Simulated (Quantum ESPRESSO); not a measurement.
## Projected density-of-states run, with input and output: Al2Zn (part 1 of 2)

The run: projected density-of-states run of Al2Zn (6 atoms in the cell). Method and program: Kohn-Sham DFT of a periodic cell, RPBE with D3, SSSP 1.3 efficiency PBE, no spin polarisation (Quantum ESPRESSO 7.5).

The structure derives from a Materials Project entry.

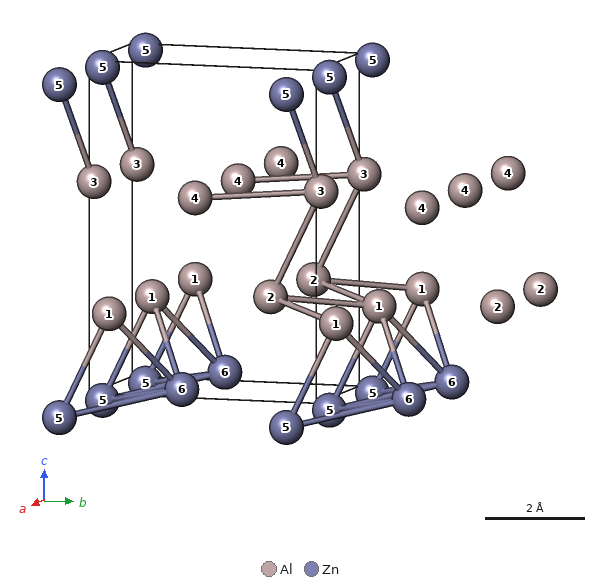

Fig. 1: The structure (ball-and-stick view of the cell of the calculation, repeated 2 × 2 × 1, seen slightly off an axis; atoms are numbered from 1 in the order of the input). An atom can appear more than once, as a periodic image.

## The input
```
&CONTROL
  calculation = 'scf'
  prefix = 'pwscf'
  outdir = './tmp'
  pseudo_dir = './pseudo'
  tprnfor = .true.
  tstress = .true.
  disk_io = 'low'
/
&SYSTEM
  ibrav = 0
  nat = 6
  ntyp = 2
  ecutwfc = 55
  ecutrho = 440
  nbnd = 36
  input_dft = 'rpbe'
  occupations = 'smearing'
  smearing = 'fd'
  degauss = 0.00367493
  vdw_corr = 'grimme-d3'
  dftd3_version = 3
  nosym = .true.
/
&ELECTRONS
  conv_thr = 1d-12
  electron_maxstep = 120
  mixing_beta = 0.5
/
ATOMIC_SPECIES
Al    26.9815 Al.pbe-n-kjpaw_psl.1.0.0.UPF
Zn    65.3800 Zn_pbe_v1.uspp.F.UPF
CELL_PARAMETERS bohr
   5.2937144727    0.0000000000    0.0000000000
   0.0000000000    9.1689824317    0.0000000000
   0.0000000000    0.0000000000   12.8915912655
ATOMIC_POSITIONS bohr
Al     4.9810427626    2.4334661836    3.8167463897
Al     2.5354984999    8.1509711259    4.3997243865
Al     3.3662137436    1.2951109748    8.6805693510
Al     0.2826439089    6.1016282750    8.5292946492
Zn     5.1266445264    0.4747092116   12.6248093241
Zn     2.2359572133    4.4665703081    0.6236298251
K_POINTS automatic
6 4 3 1 1 1
```

## File nscf.in
```
&CONTROL
  calculation = 'nscf'
  prefix = 'pwscf'
  outdir = './tmp'
  pseudo_dir = './pseudo'
  disk_io = 'low'
/
&SYSTEM
  ibrav = 0
  nat = 6
  ntyp = 2
  ecutwfc = 55
  ecutrho = 440
  nbnd = 36
  input_dft = 'rpbe'
  occupations = 'tetrahedra_opt'
  vdw_corr = 'grimme-d3'
  dftd3_version = 3
  nosym = .true.
/
&ELECTRONS
  conv_thr = 1d-08
  electron_maxstep = 120
  mixing_beta = 0.5
/
ATOMIC_SPECIES
Al    26.9815 Al.pbe-n-kjpaw_psl.1.0.0.UPF
Zn    65.3800 Zn_pbe_v1.uspp.F.UPF
CELL_PARAMETERS bohr
   5.2937144727    0.0000000000    0.0000000000
   0.0000000000    9.1689824317    0.0000000000
   0.0000000000    0.0000000000   12.8915912655
ATOMIC_POSITIONS bohr
Al     4.9810427626    2.4334661836    3.8167463897
Al     2.5354984999    8.1509711259    4.3997243865
Al     3.3662137436    1.2951109748    8.6805693510
Al     0.2826439089    6.1016282750    8.5292946492
Zn     5.1266445264    0.4747092116   12.6248093241
Zn     2.2359572133    4.4665703081    0.6236298251
K_POINTS automatic
9 6 5 0 0 0
```

## File projwfc.in
```
&PROJWFC
  prefix = 'pwscf'
  outdir = './tmp'
  filpdos = 'p'
  Emin = -5
  Emax = 20
  DeltaE = 0.05
/
```

Machine: 1 thread of AMD EPYC (Zen 3), 16 GiB of memory available, shared host.

Run as:
```bash
OMP_NUM_THREADS=1 pw.x -in pw.in > pw.out
OMP_NUM_THREADS=1 pw.x -in nscf.in > nscf.out
OMP_NUM_THREADS=1 projwfc.x -in projwfc.in > projwfc.out
```

## Log
```
This program is part of the open-source Quantum ESPRESSO suite
     for quantum simulation of materials; please cite
         "P. Giannozzi et al., J. Phys.:Condens. Matter 21 395502 (2009);
         "P. Giannozzi et al., J. Phys.:Condens. Matter 29 465901 (2017);
         "P. Giannozzi et al., J. Chem. Phys. 152 154105 (2020);
          URL
     in publications or presentations arising from this work. More details at

     file Al.pbe-n-kjpaw_psl.1.0.0.UPF: wavefunction(s)  3S 3P renormalized

     IMPORTANT: XC functional enforced from input :
     Exchange-correlation= RPBE
                           (   1   4  44   4   0   0   0)
     Any further DFT definition will be discarded
     Please, verify this is what you really want

     G-vector sticks info
     --------------------
     sticks:   dense  smooth     PW     G-vecs:    dense   smooth      PW
     Sum        1699     851    247                97597    34479    5495

     Using Slab Decomposition

     bravais-lattice index     =            0
     lattice parameter (alat)  =       5.2937  a.u.
     unit-cell volume          =     625.7317 (a.u.)^3
     number of atoms/cell      =            6
     number of atomic types    =            2
     number of electrons       =        52.00
     number of Kohn-Sham states=           36
     kinetic-energy cutoff     =      55.0000  Ry
     charge density cutoff     =     440.0000  Ry
     scf convergence threshold =      1.0E-12
     mixing beta               =       0.5000
     number of iterations used =            8  plain     mixing
     Exchange-correlation= RPBE
                           (   1   4  44   4   0   0   0)

     celldm(1)=   5.293714  celldm(2)=   0.000000  celldm(3)=   0.000000
     celldm(4)=   0.000000  celldm(5)=   0.000000  celldm(6)=   0.000000

     crystal axes: (cart. coord. in units of alat)
               a(1) = (   1.000000   0.000000   0.000000 )
               a(2) = (   0.000000   1.732051   0.000000 )
               a(3) = (   0.000000   0.000000   2.435264 )

     reciprocal axes: (cart. coord. in units 2 pi/alat)
               b(1) = (  1.000000  0.000000  0.000000 )
               b(2) = (  0.000000  0.577350  0.000000 )
               b(3) = (  0.000000  0.000000  0.410633 )

     PseudoPot. # 1 for Al read from file:
     Al.pbe-n-kjpaw_psl.1.0.0.UPF
     Pseudo is Projector augmented-wave + core cor, Zval =  3.0
     Generated using "atomic" code by A. Dal Corso  v.5.1
     Shape of augmentation charge: PSQ
     Using radial grid of 1135 points,  6 beta functions with:
                l(1) =   0
                l(2) =   0
                l(3) =   1
                l(4) =   1
                l(5) =   2
                l(6) =   2
     Q(r) pseudized with 0 coefficients

     PseudoPot. # 2 for Zn read from file:
     Zn_pbe_v1.uspp.F.UPF
     Pseudo is Ultrasoft, Zval = 20.0
     Generated by new atomic code, or converted to UPF format
     Using radial grid of  943 points,  6 beta functions with:
                l(1) =   0
                l(2) =   0
                l(3) =   1
                l(4) =   1
                l(5) =   2
                l(6) =   2
     Q(r) pseudized with  8 coefficients,  rinner =    1.100   1.100   1.100
                                                       1.100   1.100

     atomic species   valence    mass     pseudopotential
     Al                3.00    26.98150     Al( 1.00)
     Zn               20.00    65.38000     Zn( 1.00)

     No symmetry found

   Cartesian axes

     site n.     atom                  positions (alat units)
         1        Al     tau(   1) = (   0.9409353   0.4596897   0.7209959  )
         2        Al     tau(   2) = (   0.4789640   1.5397451   0.8311223  )
         3        Al     tau(   3) = (   0.6358888   0.2446507   1.6397880  )
         4        Al     tau(   4) = (   0.0533924   1.1526176   1.6112117  )
         5        Zn     tau(   5) = (   0.9684399   0.0896741   2.3848678  )
         6        Zn     tau(   6) = (   0.4223796   0.8437498   0.1178057  )

     --------------------------------------------
     DFT-D3 Dispersion Correction (3-body terms):
     --------------------------------------------
       Reference C6 values for interpolation:

         atom   Coordination number   C6
         Al         0.000          1081.08
         Al         0.965           875.51
         Al         1.931           513.50
         Al         2.915           307.19
         Zn         0.000           681.04
         Zn         1.942           306.91

       Values used:

         atom   Coordination number  R0_AB[au]  C6      C8
         Al         8.319            3.789    307.19  29441.29
         Al         8.326            3.789    307.19  29441.29
         Al         8.619            3.789    307.19  29441.29
         Al         7.751            3.789    307.19  29441.29
         Zn         8.083            3.053    306.91  23930.67
         Zn         7.423            3.053    306.91  23930.67

         Molecular C6 ( Ry / a.u.^6 ) =     11041.13

     number of k points=    36  Fermi-Dirac smearing, width (Ry)=  0.0037
                       cart. coord. in units 2pi/alat
        k(    1) = (   0.0833333   0.0721688   0.0684389), wk =   0.0555556
        k(    2) = (   0.0833333   0.0721688  -0.2053166), wk =   0.0555556
        k(    3) = (   0.0833333   0.0721688  -0.0684389), wk =   0.0555556
        k(    4) = (   0.0833333   0.2165064   0.0684389), wk =   0.0555556
        k(    5) = (   0.0833333   0.2165064  -0.2053166), wk =   0.0555556
        k(    6) = (   0.0833333   0.2165064  -0.0684389), wk =   0.0555556
        k(    7) = (   0.0833333  -0.2165064   0.0684389), wk =   0.0555556
        k(    8) = (   0.0833333  -0.2165064  -0.2053166), wk =   0.0555556
        k(    9) = (   0.0833333  -0.2165064  -0.0684389), wk =   0.0555556
        k(   10) = (   0.0833333  -0.0721688   0.0684389), wk =   0.0555556
        k(   11) = (   0.0833333  -0.0721688  -0.2053166), wk =   0.0555556
        k(   12) = (   0.0833333  -0.0721688  -0.0684389), wk =   0.0555556
        k(   13) = (   0.2500000   0.0721688   0.0684389), wk =   0.0555556
        k(   14) = (   0.2500000   0.0721688  -0.2053166), wk =   0.0555556
        k(   15) = (   0.2500000   0.0721688  -0.0684389), wk =   0.0555556
        k(   16) = (   0.2500000   0.2165064   0.0684389), wk =   0.0555556
        k(   17) = (   0.2500000   0.2165064  -0.2053166), wk =   0.0555556
        k(   18) = (   0.2500000   0.2165064  -0.0684389), wk =   0.0555556
        k(   19) = (   0.2500000  -0.2165064   0.0684389), wk =   0.0555556
        k(   20) = (   0.2500000  -0.2165064  -0.2053166), wk =   0.0555556
        k(   21) = (   0.2500000  -0.2165064  -0.0684389), wk =   0.0555556
        k(   22) = (   0.2500000  -0.0721688   0.0684389), wk =   0.0555556
        k(   23) = (   0.2500000  -0.0721688  -0.2053166), wk =   0.0555556
        k(   24) = (   0.2500000  -0.0721688  -0.0684389), wk =   0.0555556
        k(   25) = (   0.4166667   0.0721688   0.0684389), wk =   0.0555556
        k(   26) = (   0.4166667   0.0721688  -0.2053166), wk =   0.0555556
        k(   27) = (   0.4166667   0.0721688  -0.0684389), wk =   0.0555556
        k(   28) = (   0.4166667   0.2165064   0.0684389), wk =   0.0555556
        k(   29) = (   0.4166667   0.2165064  -0.2053166), wk =   0.0555556
        k(   30) = (   0.4166667   0.2165064  -0.0684389), wk =   0.0555556
        k(   31) = (   0.4166667  -0.2165064   0.0684389), wk =   0.0555556
        k(   32) = (   0.4166667  -0.2165064  -0.2053166), wk =   0.0555556
        k(   33) = (   0.4166667  -0.2165064  -0.0684389), wk =   0.0555556
        k(   34) = (   0.4166667  -0.0721688   0.0684389), wk =   0.0555556
        k(   35) = (   0.4166667  -0.0721688  -0.2053166), wk =   0.0555556
        k(   36) = (   0.4166667  -0.0721688  -0.0684389), wk =   0.0555556

     Dense  grid:    97597 G-vectors     FFT dimensions: (  36,  64,  90)

     Smooth grid:    34479 G-vectors     FFT dimensions: (  25,  45,  64)

     Initial potential from superposition of free atoms

     starting charge      51.9906, renormalised to      52.0000
     Starting wfcs are   42 randomized atomic wfcs

     Self-consistent Calculation

     iteration #  1     ecut=    55.00 Ry     beta= 0.50
     Davidson diagonalization with overlap
     ethr =  1.00E-02,  avg # of iterations =  5.3

     total energy              =   -1081.80517724 Ry
     estimated scf accuracy    <       0.68904902 Ry

     iteration #  2     ecut=    55.00 Ry     beta= 0.50
     Davidson diagonalization with overlap
     ethr =  1.33E-03,  avg # of iterations =  3.3

     total energy              =   -1081.89604486 Ry
     estimated scf accuracy    <       1.76542741 Ry

     iteration #  3     ecut=    55.00 Ry     beta= 0.50
     Davidson diagonalization with overlap
     ethr =  1.33E-03,  avg # of iterations =  2.0

     total energy              =   -1082.14778725 Ry
     estimated scf accuracy    <       0.02130624 Ry

     iteration #  4     ecut=    55.00 Ry     beta= 0.50
     Davidson diagonalization with overlap
     ethr =  4.10E-05,  avg # of iterations =  5.0

     total energy              =   -1082.15217865 Ry
     estimated scf accuracy    <       0.00342337 Ry

     iteration #  5     ecut=    55.00 Ry     beta= 0.50
     Davidson diagonalization with overlap
     ethr =  6.58E-06,  avg # of iterations =  3.9

     total energy              =   -1082.15211710 Ry
     estimated scf accuracy    <       0.00170653 Ry

     iteration #  6     ecut=    55.00 Ry     beta= 0.50
     Davidson diagonalization with overlap
     ethr =  3.28E-06,  avg # of iterations =  2.4

     total energy              =   -1082.15242511 Ry
     estimated scf accuracy    <       0.00035715 Ry

     iteration #  7     ecut=    55.00 Ry     beta= 0.50
     Davidson diagonalization with overlap
     ethr =  6.87E-07,  avg # of iterations =  1.9

     total energy              =   -1082.15247224 Ry
     estimated scf accuracy    <       0.00001345 Ry

     iteration #  8     ecut=    55.00 Ry     beta= 0.50
     Davidson diagonalization with overlap
     ethr =  2.59E-08,  avg # of iterations =  2.4

     total energy              =   -1082.15247625 Ry
     estimated scf accuracy    <       0.00000303 Ry

     iteration #  9     ecut=    55.00 Ry     beta= 0.50
     Davidson diagonalization with overlap
     ethr =  5.82E-09,  avg # of iterations =  2.0

     total energy              =   -1082.15247671 Ry
     estimated scf accuracy    <       0.00000030 Ry

     iteration # 10     ecut=    55.00 Ry     beta= 0.50
     Davidson diagonalization with overlap
     ethr =  5.72E-10,  avg # of iterations =  2.3

     total energy              =   -1082.15247678 Ry
     estimated scf accuracy    <       0.00000003 Ry

     iteration # 11     ecut=    55.00 Ry     beta= 0.50
     Davidson diagonalization with overlap
     ethr =  6.44E-11,  avg # of iterations =  2.6

     total energy              =   -1082.15247678 Ry
     estimated scf accuracy    <          2.7E-09 Ry

     iteration # 12     ecut=    55.00 Ry     beta= 0.50
     Davidson diagonalization with overlap
     ethr =  5.10E-12,  avg # of iterations =  2.8

     total energy              =   -1082.15247678 Ry
     estimated scf accuracy    <          9.6E-10 Ry

     iteration # 13     ecut=    55.00 Ry     beta= 0.50
     Davidson diagonalization with overlap
     ethr =  1.84E-12,  avg # of iterations =  1.9

     total energy              =   -1082.15247678 Ry
     estimated scf accuracy    <          1.7E-10 Ry

     iteration # 14     ecut=    55.00 Ry     beta= 0.50
     Davidson diagonalization with overlap
     ethr =  3.30E-13,  avg # of iterations =  2.0

     total energy              =   -1082.15247678 Ry
     estimated scf accuracy    <          8.7E-12 Ry

     iteration # 15     ecut=    55.00 Ry     beta= 0.50
     Davidson diagonalization with overlap
     ethr =  1.00E-13,  avg # of iterations =  1.1

     total energy              =   -1082.15247678 Ry
     estimated scf accuracy    <          1.3E-12 Ry

     iteration # 16     ecut=    55.00 Ry     beta= 0.50
     Davidson diagonalization with overlap
     ethr =  1.00E-13,  avg # of iterations =  1.0

     End of self-consistent calculation

          k = 0.0833 0.0722 0.0684 (  4322 PWs)   bands (ev):

  -116.7655-116.5870 -70.9537 -70.8984 -70.8861 -70.7533 -70.7285 -70.7208
    -0.9300   1.1016   1.7559   1.8621   2.0720   2.2867   2.4141   2.4378
     2.4810   2.6183   2.6874   2.9191   3.4947   4.6849   6.4710   7.3453
     8.3077   9.5111  10.4251  11.6564  13.8843  14.1234  15.2063  16.5161
    17.7126  18.3407  18.8209  19.6183

          k = 0.0833 0.0722-0.2053 (  4304 PWs)   bands (ev):

  -116.7655-116.5870 -70.9536 -70.8983 -70.8861 -70.7533 -70.7284 -70.7208
    -0.4656   0.0770   1.7751   1.8697   2.0204   2.2829   2.3866   2.4375
     2.4787   2.6339   2.6811   2.9333   4.7011   5.2603   6.1655   6.8084
     7.9053   8.6203  11.1848  11.5666  14.0169  14.1555  15.2395  15.8439
    18.1404  18.8290  19.3212  19.9565

          k = 0.0833 0.0722-0.0684 (  4322 PWs)   bands (ev):

  -116.7655-116.5870 -70.9537 -70.8984 -70.8861 -70.7533 -70.7285 -70.7208
    -0.9293   1.0876   1.7899   1.8823   2.0512   2.2798   2.3374   2.4312
     2.4751   2.6399   2.6960   2.9358   3.6315   4.5559   6.3653   7.3898
     8.5546   9.5387  10.1923  11.6494  13.8703  14.2964  15.0194  16.6320
    17.3281  18.7199  18.9848  19.4088

          k = 0.0833 0.2165 0.0684 (  4307 PWs)   bands (ev):

  -116.7655-116.5870 -70.9537 -70.8983 -70.8860 -70.7534 -70.7284 -70.7208
    -0.3653   1.3111   1.7415   1.8496   1.9970   2.2671   2.3352   2.4064
     2.5109   2.6536   2.6697   2.8304   2.9348   4.3588   4.5111   6.4539
    10.2039  11.1611  12.4836  13.3335  14.4173  14.7785  15.3367  16.2036
    16.3883  16.9984  17.6234  18.0911

          k = 0.0833 0.2165-0.2053 (  4308 PWs)   bands (ev):

  -116.7655-116.5870 -70.9537 -70.8983 -70.8860 -70.7534 -70.7284 -70.7208
     0.0295   0.6603   1.7049   1.8836   1.9903   2.2843   2.3478   2.4053
     2.4670   2.5960   2.6799   2.8847   3.0019   3.3325   6.7598   7.3960
     8.9282   9.3835  11.5960  12.3771  14.8858  15.8366  16.1225  16.6536
    17.5019  17.7869  18.1377  18.6958

          k = 0.0833 0.2165-0.0684 (  4307 PWs)   bands (ev):

  -116.7655-116.5870 -70.9537 -70.8983 -70.8860 -70.7534 -70.7284 -70.7208
    -0.3609   1.2450   1.7747   1.9056   2.0108   2.2213   2.3306   2.3988
     2.4635   2.6211   2.6727   2.9024   3.0745   4.1220   4.5709   6.5260
    10.2160  11.1650  12.7078  13.1263  14.0707  14.6589  15.6563  16.1377
    16.6933  16.8959  17.7141  18.2019

          k = 0.0833-0.2165 0.0684 (  4307 PWs)   bands (ev):

  -116.7655-116.5870 -70.9537 -70.8982 -70.8860 -70.7533 -70.7284 -70.7208
    -0.3590   1.2430   1.7680   1.9006   1.9896   2.2239   2.2714   2.4816
     2.4846   2.6158   2.6832   2.8828   3.0895   4.1136   4.5632   6.5248
    10.2220  11.1831  12.6334  13.1446  14.1570  14.7716  15.5083  15.9725
    16.5981  17.0703  17.8670  18.0957

          k = 0.0833-0.2165-0.2053 (  4308 PWs)   bands (ev):

  -116.7655-116.5870 -70.9537 -70.8982 -70.8860 -70.7534 -70.7284 -70.7208
     0.0298   0.6581   1.7140   1.8901   1.9817   2.2463   2.3291   2.4306
     2.5093   2.6135   2.6746   2.8411   2.9957   3.3540   6.7612   7.4033
     8.9229   9.3772  11.6133  12.3816  14.8170  15.9165  16.1163  16.6393
    17.3394  17.7390  18.2523  18.7766

          k = 0.0833-0.2165-0.0684 (  4307 PWs)   bands (ev):

  -116.7655-116.5870 -70.9537 -70.8982 -70.8860 -70.7534 -70.7284 -70.7208
    -0.3674   1.3195   1.7442   1.8584   2.0006   2.2358   2.3246   2.4199
     2.5383   2.6316   2.6734   2.8012   2.9488   4.3626   4.5266   6.4480
    10.2162  11.1665  12.5062  13.3509  14.3443  14.7018  15.3890  15.9567
    16.5788  17.2027  17.5788  18.0338

          k = 0.0833-0.0722 0.0684 (  4322 PWs)   bands (ev):

  -116.7655-116.5870 -70.9537 -70.8983 -70.8861 -70.7533 -70.7285 -70.7208
    -0.9279   1.0784   1.7898   1.8729   2.0492   2.2639   2.3487   2.4353
     2.5082   2.6505   2.6931   2.9256   3.6199   4.5592   6.3594   7.3933
     8.5496   9.5444  10.1931  11.6779  13.8000  14.1955  15.2079  16.5963
    17.3768  18.6772  18.8886  19.3296

          k = 0.0833-0.0722-0.2053 (  4304 PWs)   bands (ev):

  -116.7655-116.5870 -70.9536 -70.8983 -70.8861 -70.7533 -70.7285 -70.7208
    -0.4656   0.0764   1.7838   1.8677   2.0132   2.2628   2.3953   2.4244
     2.5030   2.6428   2.6797   2.9258   4.6959   5.2645   6.1688   6.8139
     7.9062   8.6210  11.1971  11.5234  14.0367  14.2769  15.0746  15.8758
    17.9671  18.8525  19.6005  19.9838

          k = 0.0833-0.0722-0.0684 (  4322 PWs)   bands (ev):

  -116.7655-116.5870 -70.9537 -70.8983 -70.8861 -70.7533 -70.7285 -70.7208
    -0.9314   1.1101   1.7685   1.8647   2.0686   2.2620   2.3622   2.4568
     2.5045   2.6298   2.6826   2.9123   3.5061   4.6895   6.4736   7.3491
     8.3043   9.5157  10.4214  11.6599  13.9321  14.1592  15.0427  16.6029
    17.5239  18.4199  18.7976  19.5522

          k = 0.2500 0.0722 0.0684 (  4295 PWs)   bands (ev):
```

The Quantum ESPRESSO run behind this (6 atoms in its input) needed 6.6 min on one thread of AMD EPYC 7R13 (Zen 3). The machine was shared with other jobs, which can slow a run.
